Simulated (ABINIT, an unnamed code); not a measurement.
# Excitons of LiBr (P6_3mc): kernels and approximations, part 2 of 3

Aim: the absorption spectrum of LiBr (P6_3mc) with electron-hole interaction, and what each part of the kernel does.

ABINIT 10.8.3 and the unnamed code; LDA and many-body steps on it, plane waves. Known limits of the many-body steps: not at the basis limit; no spin-orbit coupling; coarse k mesh; bindings not settled in the k mesh.

So far. Step 5 (Excitons): The lowest state lies at 5.842 eV, 1.163 eV under the direct gap. Step 6 (Triplet (no exchange term)): The lowest triplet lies at 5.807 eV; without spin-orbit coupling triplets are dark, so no spectrum is read.

## (7) Beyond Tamm-Dancoff

Level of this step: Bethe-Salpeter equation on LDA with a scissors shift, plane waves, norm-conserving pseudopotentials (ABINIT).

File run.abi:

```
acell 3*1.0 Angstrom
rprim 
  4.139870978409 -0.000000000002 0.000000000000
  -2.069935489203 3.585233435693 0.000000000000
  0.000000000000 0.000000000000 6.693291490000
ntypat 2
znucl 3 35
natom 4
typat 1 1 2 2
xred 
  0.666666666667 0.333333333333 0.876875240000
  0.333333333333 0.666666666667 0.376875240000
  0.666666666667 0.333333333333 0.498122760000
  0.333333333333 0.666666666667 0.998122760000
pp_dirpath "pseudos"
pseudos "Li.upf, Br.upf"
ecut 33
ngkpt 3 3 2
nshiftk 1
shiftk 0 0 0
kptopt 1
chksymbreak 0
istwfk *1
occopt 1
irdwfk 1
optdriver 99
bs_calctype 1
mbpt_sciss 2.371 eV
bs_loband 5
nband 13
bs_exchange_term 1
bs_coulomb_term 11
bs_coupling 1
bs_algorithm 1
bs_freq_mesh 0 11 0.1 eV
zcut 0.15 eV
ecuteps 3.6
ecutwfn 16.5
inclvkb 2
irdscr 1
indata_prefix "in"
outdata_prefix "out"
tmpdata_prefix "tmp"
```

On the command line:

```bash
> OMP_NUM_THREADS=1 mpirun -n 4 abinit run.abi > log
```

Numbers of over 12 decimals in the logs are rounded to 6 here.

Log:

```text
.Version 10.8.3 of ABINIT. v10.8.2 released Aug 2026.

 Symmetries : space group P6_3 m c (#186); Bravais hP (primitive hexag.)
[... echo of the input left out ...]
== DATASET  1 ==================================================================
-   mpi_nproc: 4, omp_nthreads: 1 (-1 if OMP is not activated)

--- !DatasetInfo
iteration_state: {dtset: 1, }
dimensions: {natom: 4, nkpt: 6, mband: 13, nsppol: 1, nspinor: 1, nspden: 1, mpw: 2178, }
cutoff_energies: {ecut:  16.5, pawecutdg:  -1.0, }
electrons: {nelect:   2.00000000E+01, charge:   0.00000000E+00, occopt:   1.00000000E+00, tsmear:   1.00000000E-02, }

 Exciton: Calculation of dielectric properties by solving the Bethe-Salpeter equation
 in frequency domain and reciprocal space on a transitions basis set.
 Based on a program developed by L. Reining, V. Olevano, F. Sottile,
 S. Albrecht, and G. Onida. Incorporated in ABINIT by M. Giantomassi.

.Using double precision arithmetic ; gwpc =  8

[... cell and pseudopotentials left out ...]
--------------------------------------------------------------------------------

 ==== K-mesh for the wavefunctions ====
 Number of points in the irreducible wedge :     6
[... list of points left out ...]
 Together with 12 symmetry operations and time-reversal symmetry
 yields    18 points in the full Brillouin Zone.

 ==== Q-mesh for the screening function ====
 Number of points in the irreducible wedge :     6
[... list of points left out ...]
 Together with 12 symmetry operations and time-reversal symmetry
 yields    18 points in the full Brillouin Zone.

 vcoul_init : cutoff-mode = AUXILIARY_FUNCTION
 q-points for optical limit:   1
     1)      0.000010    0.000020    0.000030
 setmesh: FFT mesh size selected  =    20x   20x   36
[...]
q = (  0.000000  1.078292  0.000000) [r.l.u.]
 q = (  0.000000  0.000000  2.013069) [r.l.u.]
 q = (  1.245105 -0.622552  0.000000) [r.l.u.]
 q = ( -0.000000  1.078292  0.000000) [r.l.u.]
 q = (  0.000000  0.000000  2.013069) [r.l.u.]
 Number of electrons calculated from density =   19.9899; Expected =   20.0000
 average of density, n =  0.029817
 r_s =    2.0005
 omega_plasma =   16.6568 [eV]

. Writing resonant excitonic Hamiltonian on file out_BSR; file size=   0.00 [Gb].
. Writing coupling excitonic Hamiltonian on file out_BSC; file size=   0.00 [Gb].
. Direct diagonalization of the full excitonic Hamiltonian, Matrix size= 648
. Using LAPACK sequential version to solve FHv = ev with H positive definite.
 First excitonic eigenvalue:    5.85 [eV].
 Last  excitonic eigenvalue:   12.02 [eV].

 GW  direct gap       7.00  0.00 [eV]
 EXC direct gap       5.85  0.00 [eV]
 EXC binding energy   1.15  0.00 [eV]

 Excitonic eigenvalues up to the GW energy gap [eV]
325 (  5.85  0.00)
326 (  5.87  0.00)
327 (  5.87  0.00)
328 (  6.20  0.00)
329 (  6.20  0.00)

 Macroscopic dielectric function:
 omega [eV] <KS_RPA_nlf>  <GW_RPA_nlf>  <BSE>
   0.0000   2.3965   0.0000   2.0413   0.0000   2.2773  -0.0000
   0.1000   2.3968   0.0009   2.0414   0.0004   2.2776   0.0007
   0.2000   2.3978   0.0018   2.0418   0.0007   2.2783   0.0015
[...]
0.8000   2.4165   0.0076   2.0491   0.0029   2.2931   0.0060
   0.9000   2.4219   0.0086   2.0511   0.0033   2.2973   0.0068

 Writing KS-RPA macroscopic dielectric function without local fields to file: out_RPA_NLF_MDF
 Writing GW-RPA macroscopic dielectric function without local fields to file: out_GW_NLF_MDF
 Writing EXC Macroscopic dielectric function to file: out_EXC_MDF

== END DATASET(S) ==============================================================
================================================================================

 -outvars: echo values of variables after computation  --------
           etotal      0.0000000000E+00
            nband          13
             nkpt           6
          spgroup         186
 [... the other variables as echoed above ...]

 Calculation completed.
```

Numbers from this step:

```yaml
direct_gap_of_the_transition_levels: 7.005 eV
transitions_in_the_window: 324
lowest_state: 5.85 eV
binding_of_the_lowest_state_below_the_direct_gap: 1.155 eV
coulomb_term_of_one_mesh_cell: 1.198 eV
```

The binding is 0.96 times the screened Coulomb term of one mesh cell (1.20 eV), so it is not shown settled.

The lowest state lies at 5.850 eV, 1.155 eV under the direct gap.

The ε₂ has structure finer than the step of the table below, so its rows give means over 0.5 eV, whole bins alone (the curve runs from 0 to 10.9 eV). Peaks (eV: height): BSE 5.90: 6.20, 7.20: 8.10; no electron-hole interaction 7.00: 2.50, 9.20: 9.12; Kohn-Sham, no shift 4.70: 2.47, 6.90: 9.15, 9.00: 3.44.

Mean over the three Cartesian directions of q; broadening 0.15 eV; transition window only. Limits: finite bands, cutoff and mesh; no spin-orbit coupling; coarse k mesh; exciton not shown settled in the k mesh. The ε₂ by photon energy; means over each step:

```
photon energy (eV)      BSE  no electron-hole interaction  Kohn-Sham, no shift
               0.5  0.00371                       0.00182              0.00469
               1.0  0.00764                       0.00373              0.00975
               1.5   0.0121                       0.00578               0.0157
               2.0   0.0175                       0.00806               0.0233
               2.5   0.0245                        0.0107               0.0340
               3.0   0.0342                        0.0139               0.0513
               3.5   0.0488                        0.0179               0.0862
               4.0   0.0734                        0.0233                0.208
               4.5    0.123                        0.0307                 1.38
               5.0    0.269                        0.0420                0.793
               5.5     1.47                        0.0615                0.404
               6.0     3.61                         0.106                 1.43
               6.5    0.911                         0.311                 4.29
               7.0     3.72                          1.63                 6.99
               7.5     5.67                         0.506                 4.41
               8.0     3.33                         0.483                 3.65
               8.5     2.39                          1.98                 1.58
               9.0     2.72                          5.72                 2.95
               9.5     1.68                          5.97                 1.29
              10.0     1.38                          4.40                0.560
              10.5     1.42                          2.97                0.201
```

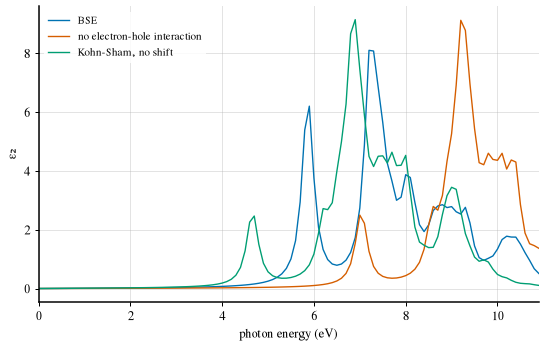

ε₂, plotted against photon energy.

## (8) Dielectric constant by perturbation theory

This step: unnamed code; DFT, LDA, linear response to an electric field, plane waves, PAW.

ε∞ sets how strongly the crystal screens. Perturbation theory gives it with local fields and without a sum over empty bands.

File input.yaml:

```yaml
crystal:
  lattice:
    - [4.1398709784, 0.0, 0.0]
    - [-2.0699354892, 3.5852334357, 0.0]
    - [0.0, 0.0, 6.69329149]
  atoms:
    - { symbol: Li, position: [0.6666666667, 0.3333333333, 0.87687524] }
    - { symbol: Li, position: [0.3333333333, 0.6666666667, 0.37687524] }
    - { symbol: Br, position: [0.6666666667, 0.3333333333, 0.49812276] }
    - { symbol: Br, position: [0.3333333333, 0.6666666667, 0.99812276] }
kpoints:
  mp_grid: { grid: [6, 6, 4] }
hamiltonian:
  xc: lda
scf:
  occupations: { method: fixed }
dielectric: {}
```

On the command line:

```bash
> dft run input.yaml --threads 4 --pin off --max-ram 5529MiB --backend cpu --events-out ev --progress --plain --runs-dir out
```

Log:

```text
Engine: dft, x86_64-unknown-linux-gnu
Pseudopotentials: kind: paw
Pseudopotential: Li, paw, valence charge 3, recommended cutoff 420 eV (normal), Li.paw
Pseudopotential: Br, paw, valence charge 7, recommended cutoff 420 eV (normal), Br.paw
Functional definition: SPW92
  exchange = slater_x
  correlation = pw_c
Crystal: 4 atoms, lattice volume = 99.345 Å³
[...]
-0.00000    1.01313    0.00000
[...]
site 2:
[...]
0.00000    0.00000   -1.03942
    site 3:
        -1.01313    0.00000    0.00000
         0.00000   -1.01313   -0.00000
         0.00000   -0.00000   -1.03942
  Z* charge neutrality: 8.200e-4 e pre-enforcement
  solved inside a basis spanned on kpoints, on 6×6×4 k-points, its susceptibility summed on 10×10×6: ε∞ is read to err by 6.3e-3, Z* by 8.0e-3 e (field_mesh: kpoints solves on kpoints); Z* is corrected for what the basis lacks
[key lines of the parts left out:]
SCF converged after 8 iterations
Free energy (F): -5797.194086 eV
Fermi energy:    0.016705 eV
```

Elapsed: 43 s, on 4 threads; peak memory 0.61 GiB; 2.5 min of CPU time.

The field response gives a mean ε∞ of 2.85, which the model screening below takes as its input.

## (9) Model screening

This step: ABINIT 10.8.3; Bethe-Salpeter equation on LDA with a scissors shift, plane waves, norm-conserving pseudopotentials.

Edit run.abi of step 7 so:

```diff
@@ -29,8 +29,8 @@
 bs_loband 5
-nband 13
+nband 18
 bs_exchange_term 1
-bs_coulomb_term 11
-bs_coupling 1
-bs_algorithm 1
-bs_freq_mesh 0 11 0.1 eV
+bs_coulomb_term 21
+bs_coupling 0
+bs_algorithm 2
+bs_freq_mesh 0 13 0.1 eV
 zcut 0.15 eV
@@ -39,3 +39,6 @@
 inclvkb 2
-irdscr 1
+mdf_epsinf 2.85
+irdden 1
+bs_haydock_niter 300
+bs_haydock_tol -0.02 0
 indata_prefix "in"
```

On the command line:

```bash
> OMP_NUM_THREADS=1 mpirun -n 4 abinit run.abi > log
```

Log:

```text
.Version 10.8.3 of ABINIT. v10.8.2 released Aug 2026.

 Symmetries : space group P6_3 m c (#186); Bravais hP (primitive hexag.)
[... echo of the input left out ...]
== DATASET  1 ==================================================================
-   mpi_nproc: 4, omp_nthreads: 1 (-1 if OMP is not activated)

--- !DatasetInfo
iteration_state: {dtset: 1, }
dimensions: {natom: 4, nkpt: 6, mband: 18, nsppol: 1, nspinor: 1, nspden: 1, mpw: 2178, }
cutoff_energies: {ecut:  16.5, pawecutdg:  -1.0, }
[...]
0.1000   3.0362   0.0011   2.5573   0.0005   2.8737   0.0009
   0.2000   3.0373   0.0022   2.5578   0.0009   2.8746   0.0017
[...]
0.8000   3.0599   0.0092   2.5671   0.0038   2.8920   0.0071
   0.9000   3.0665   0.0105   2.5698   0.0043   2.8970   0.0080

== END DATASET(S) ==============================================================
================================================================================

 -outvars: echo values of variables after computation  --------
           etotal      0.0000000000E+00
            nband          18
             nkpt           6
          spgroup         186
 [... the other variables as echoed above ...]

 Calculation completed.
```

Numbers from this step:

- direct gap of the transition levels: 7.005 eV
- transitions in the window: 864
- Coulomb term of one mesh cell: 1.184 eV

The ε₂ has structure finer than the step of the table below, so its rows give means over 1 eV, whole bins alone (the curve runs from 0 to 13 eV). Peaks (eV: height): BSE 5.9: 5.74, 7.4: 8.75, 9.3: 3.96, 10.5: 6.20, 12.0: 2.98; no electron-hole interaction 7.0: 2.51, 9.2: 9.18, 11.4: 8.28; Kohn-Sham, no shift 4.7: 2.48, 6.9: 9.21, 9.1: 8.35, 10.6: 4.35.

Mean over the three Cartesian directions of q; broadening 0.15 eV; transition window only. Limits: finite bands, cutoff and mesh; no spin-orbit coupling; coarse k mesh; exciton not shown settled in the k mesh. ε₂ against photon energy; means over each step:

| photon energy (eV) | BSE | no electron-hole interaction | Kohn-Sham, no shift |
| --- | --- | --- | --- |
| 1 | 0.00905 | 0.00479 | 0.0119 |
| 2 | 0.0204 | 0.0103 | 0.0280 |
| 3 | 0.0387 | 0.0175 | 0.0605 |
| 4 | 0.0790 | 0.0287 | 0.318 |
| 5 | 0.288 | 0.0504 | 1.02 |
| 6 | 2.40 | 0.129 | 1.62 |
| 7 | 3.54 | 1.10 | 6.05 |
| 8 | 4.62 | 0.686 | 3.63 |
| 9 | 3.20 | 5.43 | 5.84 |
| 10 | 3.71 | 4.49 | 2.68 |
| 11 | 3.24 | 4.29 | 2.49 |
| 12 | 2.17 | 4.21 | 1.12 |

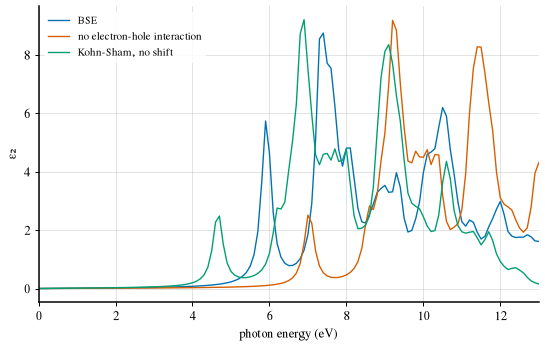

ε₂ against photon energy.

## (10) Empty states on the mesh, 3×3×2 mesh, 26 bands

This step: DFT, LDA, plane waves, norm-conserving pseudopotentials.

Edit run.abi of step 9 so:

```diff
@@ -19,26 +19,13 @@
 nshiftk 1
-shiftk 0 0 0
-kptopt 1
+shiftk 0.11 0.21 0.31
+kptopt 3
 chksymbreak 0
+iscf -2
+irdden 1
 istwfk *1
-occopt 1
-irdwfk 1
-optdriver 99
-bs_calctype 1
-mbpt_sciss 2.371 eV
-bs_loband 5
-nband 18
-bs_exchange_term 1
-bs_coulomb_term 21
-bs_coupling 0
-bs_algorithm 2
-bs_freq_mesh 0 13 0.1 eV
-zcut 0.15 eV
-ecuteps 3.6
-ecutwfn 16.5
-inclvkb 2
-mdf_epsinf 2.85
-irdden 1
-bs_haydock_niter 300
-bs_haydock_tol -0.02 0
+nband 26
+nbdbuf 4
+tolwfr 1e-09
+nstep 60
+prtvol 0
 indata_prefix "in"
```

Log:

```text
.Version 10.8.3 of ABINIT. v10.8.2 released Aug 2026.

 Symmetries : space group P6_3 m c (#186); Bravais hP (primitive hexag.)
[... echo of the input left out ...]
== DATASET  1 ==================================================================
-   mpi_nproc: 4, omp_nthreads: 1 (-1 if OMP is not activated)

--- !DatasetInfo
iteration_state: {dtset: 1, }
dimensions: {natom: 4, nkpt: 18, mband: 26, nsppol: 1, nspinor: 1, nspden: 1, mpw: 6094, }
cutoff_energies: {ecut:  33.0, pawecutdg:  -1.0, }
[...]
-0.04221   -0.04191    0.14711    0.21262    0.27045    0.27681    0.28633    0.29105
   0.30911    0.32298    0.36547    0.37748    0.45378    0.46548    0.48063    0.51198
   0.52967    0.55424
 prteigrs : prtvol=0 or 1, do not print more k-points.

== END DATASET(S) ==============================================================
================================================================================

 -outvars: echo values of variables after computation  --------
            nband          26
             nkpt          18
          spgroup         186
 [... the other variables as echoed above ...]

 Calculation completed.
```

This step gave:

```yaml
gap: 5.143 eV
k_of_the_valence_top: 0.0367, 0.07, 0.155
k_of_the_conduction_bottom: 0.0367, 0.07, 0.155
least_direct_gap: 5.143 eV
k_points_computed: 18
lowest_point_of_the_top_converged_band_above_the_valence_top: 13.38 eV
```

On this mesh the gap is 5.143 eV.

## (11) Shifted k mesh (3×3×2)

This step: Bethe-Salpeter equation on LDA with a scissors shift, plane waves, norm-conserving pseudopotentials.

Edit run.abi of step 10 so:

```diff
@@ -22,10 +22,23 @@
 chksymbreak 0
-iscf -2
+istwfk *1
+occopt 1
+irdwfk 1
+optdriver 99
+bs_calctype 1
+mbpt_sciss 2.371 eV
+bs_loband 5
+nband 18
+bs_exchange_term 1
+bs_coulomb_term 21
+bs_coupling 0
+bs_algorithm 2
+bs_freq_mesh 0 14 0.1 eV
+zcut 0.15 eV
+ecuteps 3
+ecutwfn 16.5
+inclvkb 2
+mdf_epsinf 2.85
 irdden 1
-istwfk *1
-nband 26
-nbdbuf 4
-tolwfr 1e-09
-nstep 60
-prtvol 0
+bs_haydock_niter 300
+bs_haydock_tol -0.02 0
 indata_prefix "in"
```

Log:

```text
.Version 10.8.3 of ABINIT. v10.8.2 released Aug 2026.

 Symmetries : space group P6_3 m c (#186); Bravais hP (primitive hexag.)
[... echo of the input left out ...]
== DATASET  1 ==================================================================
-   mpi_nproc: 4, omp_nthreads: 1 (-1 if OMP is not activated)

--- !DatasetInfo
iteration_state: {dtset: 1, }
dimensions: {natom: 4, nkpt: 18, mband: 18, nsppol: 1, nspinor: 1, nspden: 1, mpw: 2157, }
cutoff_energies: {ecut:  16.5, pawecutdg:  -1.0, }
[...]
0.1000   2.9021   0.0009   2.4687   0.0004   2.7563   0.0007
   0.2000   2.9031   0.0019   2.4691   0.0008   2.7570   0.0015
[...]
0.8000   2.9220   0.0077   2.4774   0.0033   2.7720   0.0061
   0.9000   2.9275   0.0087   2.4798   0.0038   2.7764   0.0069

== END DATASET(S) ==============================================================
================================================================================

 -outvars: echo values of variables after computation  --------
           etotal      0.0000000000E+00
            nband          18
             nkpt          18
          spgroup         186
 [... the other variables as echoed above ...]

 Calculation completed.
```

Numbers from this step:

| Quantity | Value |
| --- | --- |
| direct gap of the transition levels | 7.515 eV |
| transitions in the window | 864 |
| Coulomb term of one mesh cell | 1.184 eV |

The ε₂ has structure finer than the step of the table below, so its rows give means over 1 eV, whole bins alone (the curve runs from 0 to 13.9 eV). Peaks (eV: height): BSE 6.4: 4.48, 7.8: 5.07, 8.8: 3.54, 10.6: 5.26; no electron-hole interaction 9.1: 5.01, 9.9: 5.16, 11.6: 6.92; Kohn-Sham, no shift 6.7: 5.03, 7.6: 5.08, 9.2: 6.93.

Mean over the three Cartesian directions of q; broadening 0.15 eV; transition window only. Limits: finite bands, cutoff and mesh; no spin-orbit coupling; coarse k mesh; exciton not shown settled in the k mesh. Table of ε₂ by photon energy; means over each step:

```csv
photon energy (eV),BSE,no electron-hole interaction,"Kohn-Sham, no shift"
1,0.00784,0.00424,0.00995
2,0.0174,0.00905,0.0226
3,0.0319,0.0152,0.0436
4,0.0597,0.0242,0.0976
5,0.142,0.0394,0.682
6,1.59,0.0733,1.90
7,3.60,0.351,4.59
8,4.07,1.23,4.06
9,2.96,3.91,5.74
10,4.24,4.41,3.77
11,3.92,4.72,2.18
12,2.06,5.13,0.948
13,1.24,2.53,0.232
```

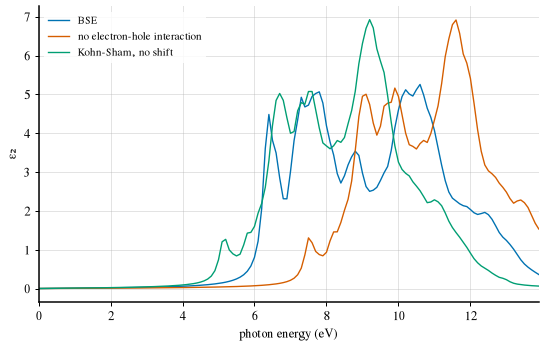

ε₂ against photon energy.

(Continued in part 3 of 3.)

[Paths, hosts, dates, memory and timing lines, banners, echoed tables and standing remarks are left out of the program output.]

[Logs are printed without paths, hosts, clocks, repeated set-up lines and the standing remarks that a program may print on its own settings, such as how far it seeks lower states.]

[Runs of the session that timed out or met a known fault of the program may be left out.]

[Hosts, paths, dates, database ids (printed as entryN), source tags and the programs' standing remarks are cut or masked in the printed files.]

[G0W0 gaps are taken among the corrected bands and points alone; a level outside them can change the order at an edge.]

[Where the unnamed code stands beside ABINIT at settings called matched, ABINIT's density can come from a denser mesh and the files from another edition; pairs whose starting gaps differed by over 0.03 eV were left out, so agreement reads better than it is.]
